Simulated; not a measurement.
# H2O on MgO (Periclase) (100)

Aim: for MgO (Periclase), cut and relax a (100) slab, then find where and how strongly H2O adsorbs.

The COD entry's cell or inner coordinates are ideal or old and differ from later refinements, so a difference from it is no clean test against experiment.

Method: DFT PBE+D3(BJ), scalar-relativistic, plane waves, PAW.

1 further run of the same task is left out (set aside as unsound or not needed).

### 1 The starting structure

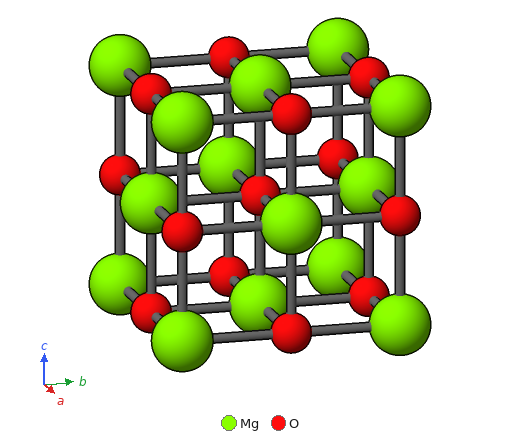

The starting structure, seen slightly off an axis (magnesium green, oxygen red). Atoms on the faces are drawn again on the opposite ones. The cell drawn here is the conventional one.

Structure file:

```
CELL_PARAMETERS angstrom
0.00000 2.10401 2.10401
2.10401 0.00000 2.10401
2.10401 2.10401 0.00000
ATOMIC_POSITIONS crystal
Mg 0.00000 0.00000 0.00000
O 0.50000 0.50000 0.50000
```

This cell was relaxed beforehand with the same method: volume 9.31 Å³/atom, gap on the mesh 4.77 eV.

### 2 Cutting the slab

Miller indices refer to the conventional cell of the relaxed bulk, Fm-3m (No. 225): a = 4.208 Å, b = 4.208 Å, c = 4.208 Å, α = 90.00°, β = 90.00°, γ = 90.00°.

A (100) slab, 6.3 Å thick as cut, with 17 Å of vacuum; its outer planes are MgO (top) and MgO (bottom).

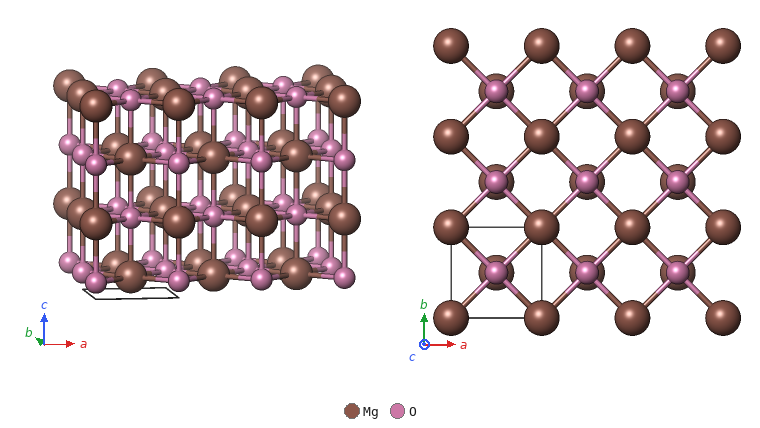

The slab as cut, seen from the side (left, normal up) and from above (right); magnesium brown, oxygen pink. 3×3 surface cells are drawn (two deep in side views), with atoms on the cell's edges repeated; the outline under the slab is one cell, and the vacuum is left out.

### 3 The clean surface, relaxed

File input.yaml:

```yaml
crystal:
  lattice:
    - [2.9755222689, 0.0, 0.0]
    - [0.0, 2.9755222689, 0.0]
    - [0.0, 0.0, 23.3120359218]
  atoms:
    - { symbol: Mg, position: [0.5, 0.5, 0.3646185185] }
    - { symbol: O, position: [0.0, 0.0, 0.3646185185] }
    - { symbol: Mg, position: [0.0, 0.0, 0.4548728395] }
    - { symbol: O, position: [0.5, 0.5, 0.4548728395] }
    - { symbol: Mg, position: [0.5, 0.5, 0.5451271605] }
    - { symbol: O, position: [0.0, 0.0, 0.5451271605] }
    - { symbol: Mg, position: [0.0, 0.0, 0.6353814815] }
    - { symbol: O, position: [0.5, 0.5, 0.6353814815] }
basis:
  ecutwfc: 420
kpoints:
  mp_grid: { grid: [9, 9, 1] }
hamiltonian:
  xc: pbe
  dispersion: d3bj
scf:
  occupations: { method: gaussian, width: 0.05 }
output:
  forces: true
  eigenvalues: true
relax:
  adjacent_minimum: "off"
  f_tol: 0.03
  max_steps: 70
  constraints: [{ sites: [0, 1, 2, 3] }]
efield:
  axis: 3
  dipole_correction: true
```

On the command line:

```
> dft run input.yaml --threads 4 --pin off --max-ram 10240MiB --backend cpu --events-out ev --progress --plain --runs-dir out
```

Output:

```text
Warning: RAYON_NUM_THREADS=4 ignored (pool sized by the plan → 4); use --threads N
Engine: dft, aarch64-unknown-linux-gnu
Pseudopotentials: kind: paw
Pseudopotential: Mg, paw, valence charge 10, recommended cutoff 420 eV (normal), Mg.paw
Pseudopotential: O, paw, valence charge 6, recommended cutoff 420 eV (normal), O.paw
Functional definition: PBE
  parameter kappa = 0.804
  parameter beta = 0.06672455060314922
  exchange = pbe_x(kappa = kappa, mu = beta*pi^2/3)
  correlation = pbe_c(beta = beta)
Crystal: 8 atoms, lattice volume = 206.399 Å³
Basis set: ecut = 420 eV, 3921 PW (Γ), exchange–correlation on 40×40×320 points (8 copies of the dense FFT grid, shifted against one another)
Bands: 40, of which v1, the nominal top of the filled ones, is band 32 counted from 1 (31 counted from 0)
Symmetry: 8 space group operations
k-points: 15 of 81
Non-local potential: Mg, projectors of the file, l = 0: 3, l = 1: 2, l = 2: 1
Non-local potential: O, projectors of the file, l = 0: 2, l = 1: 2, l = 2: 1
PAW form: soft (Blöchl's): semilocal exchange-correlation on the pseudo side does not see the compensation charge
PAW one-centre angular grid: Mg, 110 points (default); XC on 64 Gauss nodes
PAW one-centre angular grid: O, 110 points (default); XC on 64 Gauss nodes
Initial density: superposition of atomic densities (neutral atoms: chi_scale 0, normalization atom), corrected by the library's trained network
Initial wavefunctions: pseudopotential atomic-orbital guess
Functional: x = pbe(κ = 0.804, μ = 0.2195149727645171), c = pbe(β = 0.06672455060314922)
SCF iter   1: F=—  HF=-9977.342809 eV  |F-HF|=—  |Δ(HF+E_count)|=         —  Δρ=1.09e-3  dr2=5.50e-3  ethr=1.77e-3  p=-0.000 e·Å  D=-4.22e-14 V/Å  ΔV_dip=0.00 eV  dr2_dipole=1.19e-8  V_vac-E_F(+/−)=3.44/3.44 eV  ⟨swp⟩=10.7  Hψ=3086  notcnv=0  defer=6
efield: sawtooth ramp at fractional position 0.9500 (placed from the atoms, in the widest stretch of the axis that holds none; the zero of the levels goes with the place), width 0.1000; the density the first Hamiltonian is built on has a dipole p = -0.000 e·Å; the dipole correction subtracts the counter field D = -4.22e-14 V/Å, which shifts the + side's vacuum level by +0.00 eV against the − side's; the planar-averaged density in the ramp window peaks in size at 3.9e-5 e/Å³
preconditioner: auto → Resta (q_TF=auto, 2.245 Å⁻¹)  ε∞=2.2  [insulator: Δε(μ)=3.447 eV  Ē_g=13.154 eV  σ=0.050 eV  W_gap=1.00  n_scr=36 (ndim 8)  ℏωp=14.6 eV  f_vac=0.597  D(μ)=0.00/eV (n_scr^D=0)  ε∞_Penn≈2.2  vacuum switching on, ρ_ref=1.3e-2 e/Å³]
SCF iter   2: F=—  HF=-9977.341838 eV  |F-HF|=—  |Δ(HF+E_count)|=   9.71e-4  Δρ=6.16e-4  dr2=9.35e-4  ethr=8.59e-6  p=-0.000 e·Å  D=-3.42e-5 V/Å  ΔV_dip=0.00 eV  dr2_dipole=5.98e-9  V_vac-E_F(+/−)=3.30/3.30 eV  ⟨swp⟩=2.9  Hψ=1119  notcnv=0  defer=29
SCF iter   3: F=—  HF=-9977.342090 eV  |F-HF|=—  |Δ(HF+E_count)|=   2.52e-4  Δρ=3.71e-4  dr2=2.51e-4  ethr=1.46e-6  p=0.000 e·Å  D=5.34e-6 V/Å  ΔV_dip=-0.00 eV  dr2_dipole=2.02e-10  V_vac-E_F(+/−)=3.21/3.21 eV  ⟨swp⟩=2.5  Hψ=863  notcnv=0  defer=29
SCF iter   4: F=—  HF=-9977.342085 eV  |F-HF|=—  |Δ(HF+E_count)|=   4.68e-6  Δρ=1.20e-4  dr2=2.17e-5  ethr=3.92e-7  p=0.000 e·Å  D=5.73e-6 V/Å  ΔV_dip=-0.00 eV  dr2_dipole=2.15e-10  V_vac-E_F(+/−)=3.20/3.20 eV  ⟨swp⟩=2.0  Hψ=867  notcnv=0  defer=31
iter 5 did not close the SCF: its close was put off for the readings that it lacked (scf_convergence_deferred on its scf_iter line)
SCF iter   5: F=-9977.342093 eV  HF=-9977.342094 eV  |F-HF|=1.47e-7  |Δ(HF+E_count)|=   8.43e-6  Δρ=2.93e-5  dr2=1.56e-6  ethr=3.39e-8  p=-0.000 e·Å  D=-5.66e-6 V/Å  ΔV_dip=0.00 eV  dr2_dipole=1.94e-10  V_vac-E_F(+/−)=3.19/3.19 eV  ⟨swp⟩=2.1  Hψ=842  notcnv=0  defer=31
SCF iter   6: F=-9977.342094 eV  HF=-9977.342094 eV  |F-HF|=3.09e-7  |Δ(HF+E_count)|=   2.69e-8  Δρ=1.12e-5  dr2=1.93e-7  ethr=2.43e-9  p=-0.000 e·Å  D=-1.61e-6 V/Å  ΔV_dip=0.00 eV  dr2_dipole=1.40e-11  V_vac-E_F(+/−)=3.18/3.18 eV  ⟨swp⟩=13.4  Hψ=3108  notcnv=0
SCF 1 converged in 6 iterations: F = -9977.342094 eV  dr2 = 1.93e-7
relax step   1: F+E_penalty+E_count = -9977.34209384 eV  Δ(F+E_penalty+E_count) = +0.000e0 eV  max|allowed force component| = 5.331e-1 eV/Å  Δτ_max = 0.0000 Å  (6 SCF iters, dr2 threshold 2.25e-5 eV, accepted)
Initial density: handed on by an earlier stage of this run
Initial wavefunctions: those handed on with the density
iter 1 solved again at ethr=1.85e-5 eV; its pass at ethr=3.10e-3 eV (dr2=1.19e-2 eV) is discarded
SCF iter   1: F=—  HF=-9977.358095 eV  |F-HF|=—  |Δ(HF+E_count)|=         —  Δρ=1.16e-3  dr2=1.22e-2  ethr=1.85e-5  p=-0.000 e·Å  D=-1.31e-6 V/Å  ΔV_dip=0.00 eV  dr2_dipole=9.59e-4  V_vac-E_F(+/−)=3.18/3.18 eV  ⟨swp⟩=2.1  Hψ=1762  notcnv=0  defer=26
efield: sawtooth ramp at fractional position 0.9500 (handed on by an earlier solve), width 0.1000; the density the first Hamiltonian is built on has a dipole p = -0.000 e·Å; the dipole correction subtracts the counter field D = -1.31e-6 V/Å, which shifts the + side's vacuum level by +0.00 eV against the − side's; the planar-averaged density in the ramp window peaks in size at 8.8e-6 e/Å³
preconditioner: auto → Resta (q_TF=auto, 2.245 Å⁻¹)  ε∞=2.2  [insulator: Δε(μ)=3.367 eV  Ē_g=13.139 eV  σ=0.050 eV  W_gap=1.00  n_scr=36 (ndim 8)  ℏωp=14.6 eV  f_vac=0.598  D(μ)=0.00/eV (n_scr^D=0)  ε∞_Penn≈2.2  vacuum switching on, ρ_ref=1.3e-2 e/Å³]
SCF iter   2: F=—  HF=-9977.354320 eV  |F-HF|=—  |Δ(HF+E_count)|=   3.77e-3  Δρ=4.13e-4  dr2=9.94e-4  ethr=1.85e-5  p=-0.011 e·Å  D=-9.98e-3 V/Å  ΔV_dip=0.23 eV  dr2_dipole=5.01e-5  V_vac-E_F(+/−)=3.39/3.16 eV  ⟨swp⟩=2.5  Hψ=833  notcnv=0  defer=26
SCF iter   3: F=—  HF=-9977.353978 eV  |F-HF|=—  |Δ(HF+E_count)|=   3.42e-4  Δρ=1.78e-4  dr2=5.56e-5  ethr=1.55e-6  p=-0.015 e·Å  D=-1.30e-2 V/Å  ΔV_dip=0.30 eV  dr2_dipole=8.84e-8  V_vac-E_F(+/−)=3.45/3.15 eV  ⟨swp⟩=2.1  Hψ=790  notcnv=0  defer=26
SCF iter   4: F=-9977.353965 eV  HF=-9977.353965 eV  |F-HF|=1.04e-7  |Δ(HF+E_count)|=   1.23e-5  Δρ=6.47e-5  dr2=5.86e-6  ethr=2.78e-8  p=-0.015 e·Å  D=-1.32e-2 V/Å  ΔV_dip=0.31 eV  dr2_dipole=1.77e-9  V_vac-E_F(+/−)=3.46/3.15 eV  ⟨swp⟩=16.5  Hψ=3176  notcnv=0
SCF 2 converged in 4 iterations: F = -9977.353965 eV  dr2 = 5.86e-6
relax step   2: F+E_penalty+E_count = -9977.35396549 eV  Δ(F+E_penalty+E_count) = -1.187e-2 eV  max|allowed force component| = 1.214e-1 eV/Å  Δτ_max = 0.0286 Å  (4 SCF iters, dr2 threshold 1.78e-5 eV, accepted)
SCF iter   1: F=—  HF=-9977.355389 eV  |F-HF|=—  |Δ(HF+E_count)|=         —  Δρ=5.28e-4  dr2=1.87e-3  ethr=2.99e-5  p=-0.015 e·Å  D=-1.32e-2 V/Å  ΔV_dip=0.31 eV  dr2_dipole=2.77e-4  V_vac-E_F(+/−)=3.46/3.15 eV  ⟨swp⟩=2.0  Hψ=1106  notcnv=0  defer=23
efield: sawtooth ramp at fractional position 0.9500 (handed on by an earlier solve), width 0.1000; the density the first Hamiltonian is built on has a dipole p = -0.015 e·Å; the dipole correction subtracts the counter field D = -1.32e-2 V/Å, which shifts the + side's vacuum level by +0.31 eV against the − side's; the planar-averaged density in the ramp window peaks in size at 8.7e-6 e/Å³
preconditioner: auto → Resta (q_TF=auto, 2.245 Å⁻¹)  ε∞=2.2  [insulator: Δε(μ)=3.405 eV  Ē_g=13.210 eV  σ=0.050 eV  W_gap=1.00  n_scr=36 (ndim 8)  ℏωp=14.6 eV  f_vac=0.597  D(μ)=0.00/eV (n_scr^D=0)  ε∞_Penn≈2.2  vacuum switching on, ρ_ref=1.3e-2 e/Å³]
SCF iter   2: F=—  HF=-9977.354751 eV  |F-HF|=—  |Δ(HF+E_count)|=   6.38e-4  Δρ=1.77e-4  dr2=1.34e-4  ethr=2.92e-6  p=-0.021 e·Å  D=-1.82e-2 V/Å  ΔV_dip=0.43 eV  dr2_dipole=1.06e-5  V_vac-E_F(+/−)=3.56/3.13 eV  ⟨swp⟩=2.0  Hψ=863  notcnv=0  defer=22
SCF iter   3: F=—  HF=-9977.354910 eV  |F-HF|=—  |Δ(HF+E_count)|=   1.59e-4  Δρ=5.77e-5  dr2=5.25e-6  ethr=2.10e-7  p=-0.022 e·Å  D=-1.94e-2 V/Å  ΔV_dip=0.45 eV  dr2_dipole=4.26e-8  V_vac-E_F(+/−)=3.58/3.13 eV  ⟨swp⟩=2.2  Hψ=776  notcnv=0  defer=22
SCF iter   4: F=—  HF=-9977.354909 eV  |F-HF|=—  |Δ(HF+E_count)|=   9.13e-7  Δρ=2.32e-5  dr2=9.67e-7  ethr=1.44e-9  p=-0.022 e·Å  D=-1.93e-2 V/Å  ΔV_dip=0.45 eV  dr2_dipole=1.13e-8  V_vac-E_F(+/−)=3.58/3.13 eV  ⟨swp⟩=14.7  Hψ=3286  notcnv=0
SCF iter   5: F=-9977.354909 eV  HF=-9977.354909 eV  |F-HF|=3.31e-9  |Δ(HF+E_count)|=   7.26e-8  Δρ=4.95e-6  dr2=4.07e-8  ethr=1.44e-9  p=-0.022 e·Å  D=-1.92e-2 V/Å  ΔV_dip=0.45 eV  dr2_dipole=4.25e-9  V_vac-E_F(+/−)=3.58/3.13 eV  ⟨swp⟩=7.7  Hψ=2341  notcnv=0
SCF 3 converged in 5 iterations: F = -9977.354909 eV  dr2 = 4.07e-8
relax step   3: F+E_penalty+E_count = -9977.35490871 eV  Δ(F+E_penalty+E_count) = -9.432e-4 eV  max|allowed force component| = 3.187e-2 eV/Å  Δτ_max = 0.0117 Å  (5 SCF iters, dr2 threshold 9.21e-7 eV, accepted)
SCF iter   1: F=—  HF=-9977.354928 eV  |F-HF|=—  |Δ(HF+E_count)|=         —  Δρ=2.62e-4  dr2=2.40e-4  ethr=1.16e-5  p=-0.022 e·Å  D=-1.92e-2 V/Å  ΔV_dip=0.45 eV  dr2_dipole=1.50e-5  V_vac-E_F(+/−)=3.57/3.13 eV  ⟨swp⟩=2.3  Hψ=1118  notcnv=0  defer=22
efield: sawtooth ramp at fractional position 0.9500 (handed on by an earlier solve), width 0.1000; the density the first Hamiltonian is built on has a dipole p = -0.022 e·Å; the dipole correction subtracts the counter field D = -1.92e-2 V/Å, which shifts the + side's vacuum level by +0.45 eV against the − side's; the planar-averaged density in the ramp window peaks in size at 8.6e-6 e/Å³
preconditioner: auto → Resta (q_TF=auto, 2.245 Å⁻¹)  ε∞=2.2  [insulator: Δε(μ)=3.376 eV  Ē_g=13.229 eV  σ=0.050 eV  W_gap=1.00  n_scr=36 (ndim 8)  ℏωp=14.6 eV  f_vac=0.597  D(μ)=0.00/eV (n_scr^D=0)  ε∞_Penn≈2.2  vacuum switching on, ρ_ref=1.3e-2 e/Å³]
SCF iter   2: F=—  HF=-9977.354867 eV  |F-HF|=—  |Δ(HF+E_count)|=   6.08e-5  Δρ=1.12e-4  dr2=3.06e-5  ethr=3.75e-7  p=-0.023 e·Å  D=-2.03e-2 V/Å  ΔV_dip=0.47 eV  dr2_dipole=1.44e-7  V_vac-E_F(+/−)=3.59/3.12 eV  ⟨swp⟩=2.0  Hψ=862  notcnv=0  defer=22
SCF iter   3: F=—  HF=-9977.355051 eV  |F-HF|=—  |Δ(HF+E_count)|=   1.83e-4  Δρ=4.43e-5  dr2=3.19e-6  ethr=4.78e-8  p=-0.023 e·Å  D=-2.03e-2 V/Å  ΔV_dip=0.47 eV  dr2_dipole=5.67e-8  V_vac-E_F(+/−)=3.59/3.12 eV  ⟨swp⟩=2.0  Hψ=998  notcnv=0  defer=22
SCF iter   4: F=—  HF=-9977.355051 eV  |F-HF|=—  |Δ(HF+E_count)|=   3.37e-7  Δρ=2.38e-5  dr2=9.96e-7  ethr=4.98e-9  p=-0.023 e·Å  D=-2.01e-2 V/Å  ΔV_dip=0.47 eV  dr2_dipole=2.45e-9  V_vac-E_F(+/−)=3.59/3.12 eV  ⟨swp⟩=2.3  Hψ=815  notcnv=0  defer=22
iter 5 did not close the SCF: its close was put off until two iterations running show no level that it waits for move by more than its bar (scf_convergence_deferred on its scf_iter line)
SCF iter   5: F=-9977.355051 eV  HF=-9977.355051 eV  |F-HF|=5.26e-10  |Δ(HF+E_count)|=   1.36e-8  Δρ=4.62e-6  dr2=3.00e-8  ethr=1.56e-10  p=-0.023 e·Å  D=-2.01e-2 V/Å  ΔV_dip=0.47 eV  dr2_dipole=1.70e-10  V_vac-E_F(+/−)=3.59/3.12 eV  ⟨swp⟩=10.9  Hψ=3080  notcnv=0
SCF iter   6: F=-9977.355051 eV  HF=-9977.355051 eV  |F-HF|=8.02e-10  |Δ(HF+E_count)|=   1.16e-8  Δρ=1.71e-6  dr2=5.97e-9  ethr=4.68e-11  p=-0.023 e·Å  D=-2.01e-2 V/Å  ΔV_dip=0.47 eV  dr2_dipole=5.52e-12  V_vac-E_F(+/−)=3.59/3.12 eV  ⟨swp⟩=4.7  Hψ=2211  notcnv=0
SCF 4 converged in 6 iterations: F = -9977.355051 eV  dr2 = 5.97e-9
relax step   4: F+E_penalty+E_count = -9977.35505094 eV  Δ(F+E_penalty+E_count) = -1.422e-4 eV  max|allowed force component| = 8.922e-3 eV/Å  Δτ_max = 0.0060 Å  (6 SCF iters, accepted)
SCF converged after 6 iterations
Free energy (F): -9977.355051 eV
Harris-Foulkes:  -9977.355051 eV  (|F-HF|=8.02e-10)
Internal energy: -9977.355051 eV  (E = F + TS)
E sigma→0 (E₀):  -9977.355051 eV
Fermi energy:    1.423724 eV
Dipole field:    D = -0.020063 V/Å  (p = -0.022884 e·Å, saw-weighted, corrected)
Work function:   Φ+ = 3.5867 eV   Φ− = 3.1191 eV
Levels:          The Fermi level and band energies are counted from a zero that moves with the ramp; work functions are not
--- Per-component energies (eV) ---
  E_band       = -1706.285131
  E_kinetic    = 1017.741649
  E_local      = -74432.030846  (includes V_loc(G=0)·N_el)
  E_nonlocal   = 571.170034
  E_hartree    = 35962.360927
  E_xc         = -418.997883
  E_vxc        = -536.718996  (∫ρ·V_xc dr)
  E_paw        = -1800.462864  (= ΣΔE_a)
  E_vpaw       = -251.185795  (= ΣTr[D̂ρ^β])
  E_aug_tail   = 0.009986  (compensation charges beyond the density's cutoff)
  E_efield     = 0.000230  (sawtooth field / dipole correction)
  E_vefield    = 0.007041  (∫n·V_field dr)
  E_ewald      = 29124.612412
  E_disp       = -1.758695  (pairwise vdW)
  E_smearing   = -0.000000  (= −TS)
  E_closure    = -0.000000  (closes the sum)
  Σ components = -9977.355051   (vs F -9977.355051, Δ=0.00e0)
--- Forces (eV/Å), atoms counted from 1 ---
  atom   1  Mg    -0.00000000     0.00000000     0.40888956
  atom   2  O     -0.00000000     0.00000000    -0.53348992
  atom   3  Mg    -0.00000000     0.00000000     0.06600409
  atom   4  O     -0.00000000     0.00000000     0.05122908
  atom   5  Mg     0.00000000     0.00000000     0.00374005
  atom   6  O      0.00000000     0.00000000    -0.00639647
  atom   7  Mg     0.00000000     0.00000000     0.00107468
  atom   8  O     -0.00000000     0.00000000     0.00892207
  max |Σ_I F_I| component: 2.69e-5 eV/Å
--- Band table (eV; the first three rows and the last of 15) ---
  k-point 0: bands = ["-73.0719", "-72.8547", "-72.5258", "-72.4810", "-39.9032", "-39.7744", "-39.7744", "-39.6867", "-39.5579", "-39.5579", "-39.2931", "-39.2686", "-39.2686", "-39.2372", "-39.2216", "-39.2216", "-17.2861", "-16.7455", "-16.1703", "-15.9254", "-3.9278", "-2.9385", "-1.7860", "-1.4116", "-1.4116", "-0.9855", "-0.9855", "-0.8020", "-0.5067", "-0.5067", "-0.2602", "-0.2602", "3.1072", "3.5900", "4.7274", "5.4171", "5.5951", "6.8088", "7.0667", "8.6755"]
  k-point 1: bands = ["-73.0715", "-72.8543", "-72.5255", "-72.4806", "-39.9028", "-39.7797", "-39.7738", "-39.6863", "-39.5632", "-39.5572", "-39.2926", "-39.2748", "-39.2679", "-39.2365", "-39.2265", "-39.2211", "-17.2015", "-16.6775", "-16.1244", "-15.8954", "-3.8603", "-3.0102", "-2.0697", "-1.7056", "-1.3769", "-1.2178", "-1.0262", "-0.9683", "-0.7187", "-0.5114", "-0.4312", "-0.2819", "3.3938", "3.8463", "4.9757", "5.6502", "5.8824", "6.9829", "7.3024", "8.8014"]
  k-point 2: bands = ["-73.0707", "-72.8535", "-72.5246", "-72.4798", "-39.9016", "-39.7931", "-39.7721", "-39.6852", "-39.5767", "-39.5556", "-39.2928", "-39.2884", "-39.2659", "-39.2394", "-39.2347", "-39.2198", "-16.9681", "-16.4980", "-16.0145", "-15.8222", "-3.7844", "-3.3951", "-2.6494", "-2.4689", "-1.8267", "-1.5374", "-1.2778", "-0.9227", "-0.8344", "-0.5337", "-0.5315", "-0.3407", "4.0207", "4.4865", "5.6527", "6.2950", "6.6476", "7.4107", "7.8787", "8.9509"]
  k-point 14: bands = ["-73.0664", "-72.8491", "-72.5200", "-72.4755", "-39.8956", "-39.8092", "-39.8090", "-39.6788", "-39.5929", "-39.5926", "-39.3060", "-39.3056", "-39.2801", "-39.2560", "-39.2557", "-39.2363", "-15.9812", "-15.9305", "-15.6334", "-15.3922", "-3.9921", "-3.9768", "-3.3880", "-3.2907", "-2.6455", "-2.4343", "-1.9375", "-1.7894", "-1.7233", "-1.6968", "-1.0060", "-0.7584", "7.8681", "8.2449", "9.3950", "9.5479", "9.8955", "10.2472", "10.5166", "10.5724"]
--- Relaxed structure (4 steps of the walk, 4 accepted, 0 SCFs on fresh bases) ---
  F+E_penalty+E_count = -9977.35505094 eV   max|allowed force component| = 8.922e-3 eV/Å
  atoms:
    - { symbol: Mg, position: [0.5, 0.5, 0.36461851850000004] }
    - { symbol: O, position: [0.0, 0.0, 0.36461851850000004] }
    - { symbol: Mg, position: [0.0, 0.0, 0.4548728395] }
    - { symbol: O, position: [0.5, 0.5, 0.4548728395] }
    - { symbol: Mg, position: [0.5, 0.5, 0.5455002115039402] }
    - { symbol: O, position: [2.528350711367328e-37, 0.0, 0.5452503067014166] }
    - { symbol: Mg, position: [-1.9278674174175876e-36, 0.0, 0.6351725601591913] }
    - { symbol: O, position: [0.5, 0.5, 0.6373303366322516] }
```

Wall time 13 s (4 threads of Arm Neoverse V1, shared host); peak memory 0.51 GiB.

Step by step:

| step | E - E(step 1) (eV/cell) | largest force component (eV/Å) |
| --- | --- | --- |
| 1 | 0.0000 | 0.5331 |
| 2 | -0.0119 | 0.1214 |
| 3 | -0.0128 | 0.0319 |
| 4 | -0.0130 | 0.0089 |

Step 1 is the start.

A dipole layer in the vacuum cancels the field that periodic copies would set up if the slab's two faces differ.

Atoms 1, 2, 3, 4 (counted from 1; the input counts from 0) are held at their places.

From the log: gap on the mesh 3.37 eV; ionisation potential 5.27 eV (top face), 4.80 eV (bottom face); electron affinity 1.90 eV (top face), 1.44 eV (bottom face); dipole along +c -0.023 e·Å per cell.

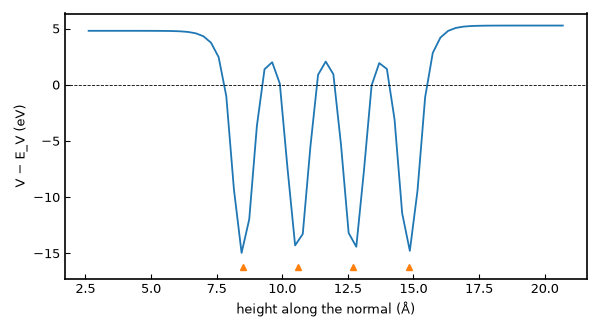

Plane-averaged electrostatic potential energy of an electron across the slab, counted from the valence-band top; triangles mark the atomic planes. The flat parts are the vacuum levels.

(Continued in part 2 of 4.)
